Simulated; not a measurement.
**Cost against accuracy in the optics of HfO2**

How far do the settings move the optical read-outs of HfO2? The cell comes from an older database entry, whose edges can differ from later determinations, mostly by under a per cent.

Program: an electronic-structure code. Level of theory: DFT, PBE, plane-wave PAW, default files, scalar-relativistic, independent-particle optical response without local fields. Results are calculated unless marked as measured.

### 1. Starting point

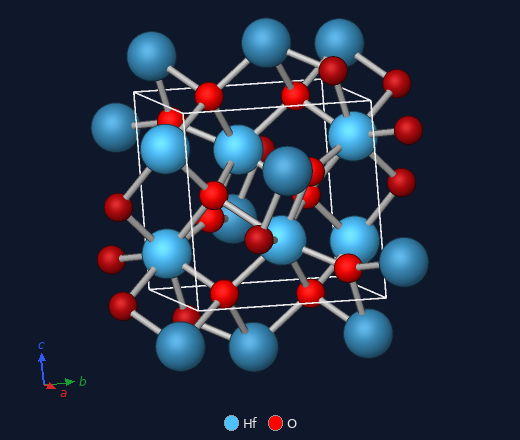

Start, viewed slightly off an axis; hafnium blue, oxygen red. Some periodic images of atoms are drawn too.

### 2. Spectrum

With the density converged, the vertical transitions are summed over the zone.

The input, input.yaml:

```yaml
crystal:
  lattice:
    - [5.118, 0.0, 0.0]
    - [0.0, 5.1857, 0.0]
    - [-0.8586630598, 0.0, 5.2138671406]
  atoms:
    - { symbol: Hf, position: [0.2755, 0.4603, 0.708] }
    - { symbol: Hf, position: [0.7245, 0.9603, 0.792] }
    - { symbol: Hf, position: [0.7245, 0.5397, 0.292] }
    - { symbol: Hf, position: [0.2755, 0.0397, 0.208] }
    - { symbol: O, position: [0.0742, 0.1684, 0.8467] }
    - { symbol: O, position: [0.9258, 0.6684, 0.6533] }
    - { symbol: O, position: [0.9258, 0.8316, 0.1533] }
    - { symbol: O, position: [0.0742, 0.3316, 0.3467] }
    - { symbol: O, position: [0.4487, 0.7419, 0.9801] }
    - { symbol: O, position: [0.5513, 0.2419, 0.5199] }
    - { symbol: O, position: [0.5513, 0.2581, 0.0199] }
    - { symbol: O, position: [0.4487, 0.7581, 0.4801] }
kpoints:
  mp_grid: { grid: [4, 4, 4] }
scf:
  occupations: { method: fixed }
hamiltonian:
  xc: pbe
  pseudopotentials: { kind: paw }
output:
  optics:
    e_range: [0, 12]
    de: 0.05
    sigma: 0.1
    nscf_kmesh: { grid: [4, 4, 4] }
    bands: { spectra_wanted_up_to: 12 }
```

The run is started by

```sh
$ dft run input.yaml --threads 8 --pin off --max-ram 16384MiB --backend cpu --events-out ev --progress --plain --runs-dir out
```

Numbers of over 12 decimals in the logs are rounded to 6 here.

What it wrote:

```text
[...]
Crystal: 12 atoms, lattice volume = 138.378 Å³
Basis set: ecut = 420 eV, 2699 PW (Γ)
Bands: 92, of which v1, the nominal top of the filled ones, is band 76 counted from 1 (75 counted from 0)
[...]
Space group: P21/c (ITA 14), of the structure as read, at distance tolerance 5.2e-5 Å
k-points: 30 of 64
[...]
preconditioner: auto → Resta (q_TF=auto, 2.771 Å⁻¹)  ε∞=5.3  [insulator: Δε(μ)=4.167 eV  Ē_g=18.211 eV  n_scr=52 (ndim 8)  ℏωp=37.9 eV  f_vac=0.076  ε∞_Penn≈5.3]
[...]
SCF 1 converged in 12 iterations: F = -67446.631452 eV  dr2 = 4.67e-12
[...]
SCF converged after 12 iterations
Free energy (F): -67446.631452 eV
[...]
Fermi energy:    14.121291 eV
[...]
(head of the table of spectra)
# eps_inf(xx yy zz) = 5.143216 5.161893 4.867917
# eps_inf_bands = all
# eps_inf_summed_bands(xx yy zz) = 4.889739 4.907830 4.608489
# eps_inf_completed(xx yy zz) = 5.143216 5.161893 4.867917
# k_sum = mesh_cells
# eps2_relative_error = 0.0014
# eps_inf_relative_error = 0.0045
# f_sum_n_eff(xx yy zz) = 61.840963 61.837045 61.562033 of n_electrons = 152.000000
# f_sum_n_eff_momentum_only(xx yy zz) = 56.309810 56.374419 56.218483
# n_bands = 118
# n_bands_set_by = photon_energy
# valid_up_to_ev = 19.829230
# evaluated_top_ev = 82.600000
# all_electron_strengths = true
# band_completion = completed
# lanczos_steps = 9
# wanted_up_to_ev = 12.000000
# change_inside_cells = 0.0013 (estimated)
```

The job ended after 78 s (8 threads of Arm Neoverse V1, shared host; peak memory 3.2 GiB; 9.8 min of CPU time).

This step gave:

| Property | Result |
| --- | --- |
| electronic dielectric constant ε∞, mean over x, y and z (by symmetry where fewer were run) | 5.058 |
| absorption onset, first axis (α over 10⁴ cm⁻¹, or the direct gap if that lies higher) | 4.639 eV |
| main peak of Im epsilon, first axis | 7.332 eV |
| least direct gap on the mesh | 4.247 eV |
| bands summed | 118 |
| spectra valid up to | 19.83 eV |
| program's estimate of the k-sum error in Im epsilon | 0.14 % |
| electrons in the f-sum | 61.84 |

The Im ε has structure finer than the step of the table below, so its rows give means over 1 eV, whole bins alone (the curve runs from 0 to 12 eV). Peaks (eV: height): E ∥ x 5.9: 6.90, 7.3: 7.11, 9.8: 6.97; E ∥ y 5.9: 5.75, 7.5: 7.05, 9.0: 7.27; E ∥ z 9.7: 9.28.

The Im ε by photon energy; means over each step:

```tsv
photon energy (eV)	E ∥ x	E ∥ y	E ∥ z
3	0	0	0
4	0.00231	0.162	0.00134
5	1.46	1.68	0.568
6	5.77	5.18	4.00
7	6.35	5.83	4.80
8	6.11	6.37	5.56
9	6.23	6.94	7.93
10	6.59	6.78	8.37
11	4.94	4.55	5.23
```

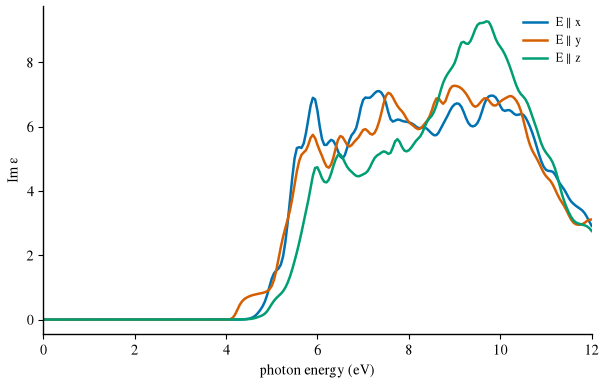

Im ε against photon energy.

### 3. Functional r2SCAN

Against step 2, at the same geometry, the functional and the cutoff change.

One rung up from the GGA: a meta-GGA.

This step: DFT, r2SCAN, plane-wave PAW, default files, scalar-relativistic, independent-particle optical response without local fields.

Edit input.yaml of step 2 so:

```diff
@@ -23,3 +23,3 @@
 hamiltonian:
-  xc: pbe
+  xc: r2scan
   pseudopotentials: { kind: paw }
```

Total energies of two functionals don't compare. The cutoff isn't typed and follows the default for these files.

What it wrote:

```text
[...]
Crystal: 12 atoms, lattice volume = 138.378 Å³
Basis set: ecut = 500 eV, 3541 PW (Γ), exchange–correlation on 160×160×160 points (64 copies of the dense FFT grid, shifted against one another)
Bands: 92, of which v1, the nominal top of the filled ones, is band 76 counted from 1 (75 counted from 0)
[...]
k-points: 30 of 64
[...]
SCF 1 converged in 12 iterations: F = -67505.709840 eV  dr2 = 1.70e-12
[...]
SCF converged after 12 iterations
Free energy (F): -67505.709840 eV
[...]
Fermi energy:    13.733667 eV
[...]
(head of the table of spectra)
# eps_inf(xx yy zz) = 4.686182 4.701406 4.455745
# eps_inf_bands = all
# eps_inf_summed_bands(xx yy zz) = 4.435065 4.450232 4.199845
# eps_inf_completed(xx yy zz) = 4.686182 4.701406 4.455745
# k_sum = mesh_cells
# eps2_relative_error = 0.0013
# eps_inf_relative_error = 0.0048
# f_sum_n_eff(xx yy zz) = 63.694394 63.731534 63.468777 of n_electrons = 152.000000
# f_sum_n_eff_momentum_only(xx yy zz) = 53.870671 53.957390 53.828117
# n_bands = 118
# n_bands_set_by = photon_energy
# valid_up_to_ev = 20.875283
# evaluated_top_ev = 85.150000
# all_electron_strengths = true
# band_completion = completed
# lanczos_steps = 9
# wanted_up_to_ev = 12.000000
# change_inside_cells = 0.0010 (estimated)
```

The job ended after 1.9 min (8 threads; peak memory 3.8 GiB).

Read-outs, printed or worked out from the files:

- electronic dielectric constant ε∞, mean over x, y and z (by symmetry where fewer were run): 4.614
- absorption onset, first axis (α over 10⁴ cm⁻¹, or the direct gap if that lies higher): 5.153 eV
- main peak of Im epsilon, first axis: 10.41 eV
- least direct gap on the mesh: 4.753 eV
- spectra valid up to: 20.88 eV
- program's estimate of the k-sum error in Im epsilon: 0.13 %
- electrons in the f-sum: 63.69

The Im ε, E ∥ x has structure finer than the step of the table below, so its rows give means over 0.5 eV, whole bins alone (the curve runs from 0 to 12 eV). Peaks (eV: height): base run 5.90: 6.90, 7.35: 7.11, 9.80: 6.97; functional r2SCAN 6.45: 6.17, 7.95: 6.42, 10.40: 6.60.

The runs together, line E ∥ x. Im ε, E ∥ x against photon energy; means over each step:

```tsv
photon energy (eV)	base run	functional r2SCAN
4.0	6.9e-5	0
4.5	0.0673	5.3e-5
5.0	1.14	0.0523
5.5	4.40	0.934
6.0	6.13	3.62
6.5	5.36	5.49
7.0	6.55	4.82
7.5	6.66	5.76
8.0	6.11	6.11
8.5	5.88	5.62
9.0	6.50	5.40
9.5	6.32	5.98
10.0	6.70	5.85
10.5	6.22	6.36
11.0	4.82	6.02
11.5	3.83	4.91
```

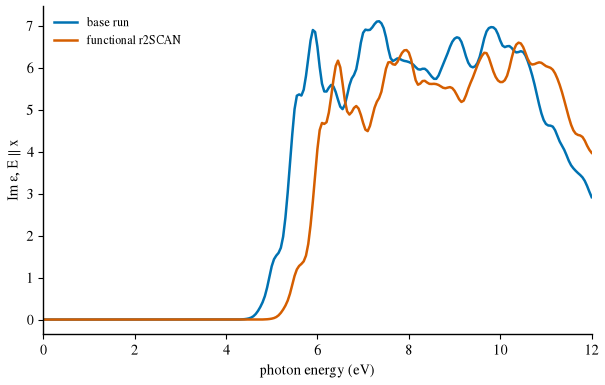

Im ε, E ∥ x, plotted against photon energy.

ε∞ goes from 5.06 to 4.61, the least direct gap goes from 4.25 to 4.75 eV, the onset goes from 4.64 to 5.15 eV and the main peak, at 7.33 eV before, now lies at 10.4 eV, at 1.5 times the base run's time.

### 4. Functional LDA

The cell stays as it is, so only the potential changes with the functional.

This step: DFT, LDA, plane-wave PAW, default files, scalar-relativistic, independent-particle optical response without local fields.

Edit input.yaml of step 3 so:

```diff
@@ -23,3 +23,3 @@
 hamiltonian:
-  xc: r2scan
+  xc: lda
   pseudopotentials: { kind: paw }
```

What it wrote:

```text
[...]
Crystal: 12 atoms, lattice volume = 138.378 Å³
Basis set: ecut = 420 eV, 2699 PW (Γ)
Bands: 92, of which v1, the nominal top of the filled ones, is band 76 counted from 1 (75 counted from 0)
[...]
k-points: 30 of 64
[...]
SCF 1 converged in 13 iterations: F = -66372.527223 eV  dr2 = 1.68e-12
[...]
SCF converged after 13 iterations
Free energy (F): -66372.527223 eV
[...]
Fermi energy:    13.718600 eV
[...]
(head of the table of spectra)
# eps_inf(xx yy zz) = 5.328120 5.348366 5.026526
# eps_inf_bands = all
# eps_inf_summed_bands(xx yy zz) = 5.074217 5.093649 4.765510
# eps_inf_completed(xx yy zz) = 5.328120 5.348366 5.026526
# k_sum = mesh_cells
# eps2_relative_error = 0.0014
# eps_inf_relative_error = 0.0045
# f_sum_n_eff(xx yy zz) = 61.966470 61.941602 61.615022 of n_electrons = 152.000000
# f_sum_n_eff_momentum_only(xx yy zz) = 56.674567 56.719217 56.514081
# n_bands = 118
# n_bands_set_by = photon_energy
# valid_up_to_ev = 19.649690
# evaluated_top_ev = 82.300000
# all_electron_strengths = true
# band_completion = completed
# lanczos_steps = 9
# wanted_up_to_ev = 12.000000
# change_inside_cells = 0.0013 (estimated)
```

Wall time 78 s (8 threads); peak memory 3.2 GiB; 9.8 min of CPU time.

This step gave:

```
electronic dielectric constant ε∞, mean over x, y and z (by symmetry where fewer were run) : 5.234
absorption onset, first axis (α over 10⁴ cm⁻¹, or the direct gap if that lies higher)      : 4.451 eV
main peak of Im epsilon, first axis                                                        : 7.186 eV
least direct gap on the mesh                                                               : 4.059 eV
spectra valid up to                                                                        : 19.65 eV
program's estimate of the k-sum error in Im epsilon                                        : 0.14 %
electrons in the f-sum                                                                     : 61.97
```

The Im ε, E ∥ x has structure finer than the step of the table below, so its rows give means over 0.5 eV, whole bins alone (the curve runs from 0 to 12 eV). Peaks (eV: height): base run 5.90: 6.90, 7.35: 7.11, 9.80: 6.97; functional LDA 5.75: 7.20, 7.20: 7.29, 9.80: 6.89.

The runs together, line E ∥ x. Table of Im ε, E ∥ x by photon energy; means over each step:

```tsv
photon energy (eV)	base run	functional LDA
3.5	0	0
4.0	6.9e-5	0.00219
4.5	0.0673	0.299
5.0	1.14	2.08
5.5	4.40	5.86
6.0	6.13	6.06
6.5	5.36	5.60
7.0	6.55	7.06
7.5	6.66	6.54
8.0	6.11	6.18
8.5	5.88	5.96
9.0	6.50	6.51
9.5	6.32	6.39
10.0	6.70	6.64
10.5	6.22	6.10
11.0	4.82	4.69
11.5	3.83	3.75
```

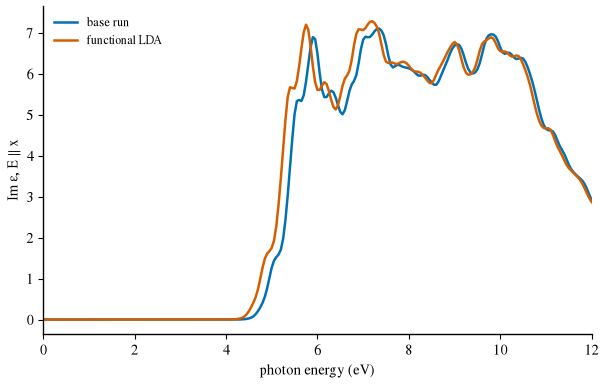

Im ε, E ∥ x, plotted against photon energy.

ε∞ goes from 5.06 to 5.23, the least direct gap goes from 4.25 to 4.06 eV, the onset goes from 4.64 to 4.45 eV and the main peak goes from 7.33 to 7.19 eV, at about the same cost.

### 5. Functional PBEsol

Against step 2, at the same geometry, the functional changes.

This step: DFT, PBEsol, plane-wave PAW, default files, scalar-relativistic, independent-particle optical response without local fields.

Edit input.yaml of step 4 so:

```diff
@@ -23,3 +23,3 @@
 hamiltonian:
-  xc: lda
+  xc: pbesol
   pseudopotentials: { kind: paw }
```

What it wrote:

```text
[...]
Crystal: 12 atoms, lattice volume = 138.378 Å³
Basis set: ecut = 420 eV, 2699 PW (Γ)
Bands: 92, of which v1, the nominal top of the filled ones, is band 76 counted from 1 (75 counted from 0)
[...]
k-points: 30 of 64
[...]
SCF 1 converged in 12 iterations: F = -66901.114477 eV  dr2 = 9.64e-12
[...]
SCF converged after 12 iterations
Free energy (F): -66901.114477 eV
[...]
Fermi energy:    13.966786 eV
[...]
(head of the table of spectra)
# eps_inf(xx yy zz) = 5.263382 5.280829 4.973321
# eps_inf_bands = all
# eps_inf_summed_bands(xx yy zz) = 5.009600 5.026259 4.713064
# eps_inf_completed(xx yy zz) = 5.263382 5.280829 4.973321
# k_sum = mesh_cells
# eps2_relative_error = 0.0015
# eps_inf_relative_error = 0.0045
# f_sum_n_eff(xx yy zz) = 61.995919 61.975348 61.688307 of n_electrons = 152.000000
# f_sum_n_eff_momentum_only(xx yy zz) = 56.593740 56.642421 56.475554
# n_bands = 118
# n_bands_set_by = photon_energy
# valid_up_to_ev = 19.680790
# evaluated_top_ev = 82.400000
# all_electron_strengths = true
# band_completion = completed
# lanczos_steps = 9
# wanted_up_to_ev = 12.000000
# change_inside_cells = 0.0013 (estimated)
```

Elapsed: 79 s, on 8 threads; peak memory 3.1 GiB.

This step gave:

* electronic dielectric constant ε∞, mean over x, y and z (by symmetry where fewer were run): 5.173
* absorption onset, first axis (α over 10⁴ cm⁻¹, or the direct gap if that lies higher): 4.533 eV
* main peak of Im epsilon, first axis: 7.249 eV
* least direct gap on the mesh: 4.141 eV
* spectra valid up to: 19.68 eV
* program's estimate of the k-sum error in Im epsilon: 0.15 %
* electrons in the f-sum: 62.00

The Im ε, E ∥ x has structure finer than the step of the table below, so its rows give means over 1 eV, whole bins alone (the curve runs from 0 to 12 eV). Peaks (eV: height): base run 5.9: 6.90, 7.3: 7.11, 9.8: 6.97; functional PBEsol 5.8: 7.09, 7.2: 7.30, 9.8: 6.93.

The runs together, line E ∥ x. The Im ε, E ∥ x by photon energy; means over each step:

```tsv
photon energy (eV)	base run	functional PBEsol
3	0	0
4	0.00231	0.00791
5	1.46	2.01
6	5.77	5.91
7	6.35	6.64
8	6.11	6.18
9	6.23	6.27
10	6.59	6.59
11	4.94	4.87
```

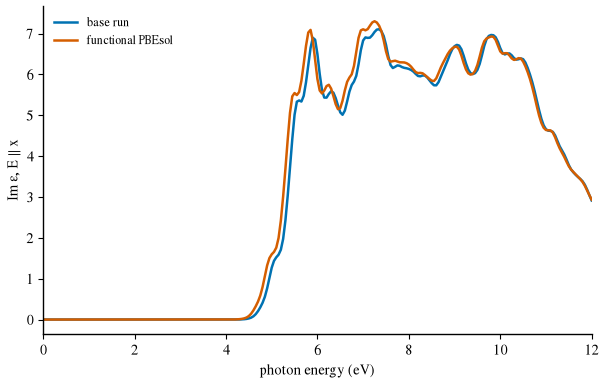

Im ε, E ∥ x against photon energy.

ε∞ goes from 5.06 to 5.17, the least direct gap goes from 4.25 to 4.14 eV, the onset goes from 4.64 to 4.53 eV and the main peak goes from 7.33 to 7.25 eV, at about the same cost.

### 6. Spin-orbit coupling

Spin-orbit coupling splits p, d and f bands, most on heavy atoms, and doubles the states to solve for.

This step: DFT, PBE, plane-wave PAW, default files, with spin-orbit coupling, independent-particle optical response without local fields.

Edit input.yaml of step 5 so:

```diff
@@ -23,4 +23,7 @@
 hamiltonian:
-  xc: pbesol
-  pseudopotentials: { kind: paw }
+  xc: pbe
+  pseudopotentials: { kind: paw_fr }
+magnetization:
+  noncollinear: true
+  spin_orbit: true
 output:
```

What it wrote:

```text
[...]
Crystal: 12 atoms, lattice volume = 138.378 Å³
Basis set: ecut = 420 eV, 2699 PW (Γ)
Bands: 184, of which v1, the nominal top of the filled ones, is band 152 counted from 1 (151 counted from 0)
[...]
k-points: 30 of 64
[...]
SCF 1 converged in 16 iterations: F = -67521.103982 eV  dr2 = 1.34e-12
[...]
SCF converged after 16 iterations
Magnetization: |M| = 0.0000 μB,  M = (+0.0000, +0.0000, +0.0000) μB
[...]
Free energy (F): -67521.103982 eV
[...]
Fermi energy:    14.121248 eV
[...]
(head of the table of spectra)
# eps_inf(xx yy zz) = 5.140623 5.158950 4.865430
# eps_inf_bands = all
# eps_inf_summed_bands(xx yy zz) = 4.875461 4.892225 4.589431
# eps_inf_completed(xx yy zz) = 5.140623 5.158950 4.865430
# k_sum = mesh_cells
# eps2_relative_error = 0.0013
# eps_inf_relative_error = 0.0046
# f_sum_n_eff(xx yy zz) = 61.163222 61.061586 60.605566 of n_electrons = 152.000000
# f_sum_n_eff_momentum_only(xx yy zz) = 55.823754 55.800267 55.469266
# n_bands = 234
# n_bands_set_by = photon_energy
# valid_up_to_ev = 19.706518
# evaluated_top_ev = 82.000000
# all_electron_strengths = true
# band_completion = completed
# lanczos_steps = 9
# wanted_up_to_ev = 12.000000
# change_inside_cells = 0.0011 (estimated)
```

Wall time 19 min (8 threads); peak memory 7.4 GiB.

Read-outs, printed or worked out from the files:

- electronic dielectric constant ε∞, mean over x, y and z (by symmetry where fewer were run): 5.055
- absorption onset, first axis (α over 10⁴ cm⁻¹, or the direct gap if that lies higher): 4.624 eV
- main peak of Im epsilon, first axis: 5.907 eV
- least direct gap on the mesh: 4.243 eV
- bands summed: 234
- spectra valid up to: 19.71 eV
- program's estimate of the k-sum error in Im epsilon: 0.13 %
- electrons in the f-sum: 61.16

(Part 1 of 2 ends here.)

[Logs are printed without paths, hosts, clocks, repeated set-up lines and the standing remarks that a program may print on its own settings, such as how far it seeks lower states.]

[Hosts, paths, dates, database ids (printed as entryN), source tags and the programs' standing remarks are cut or masked in the printed files.]
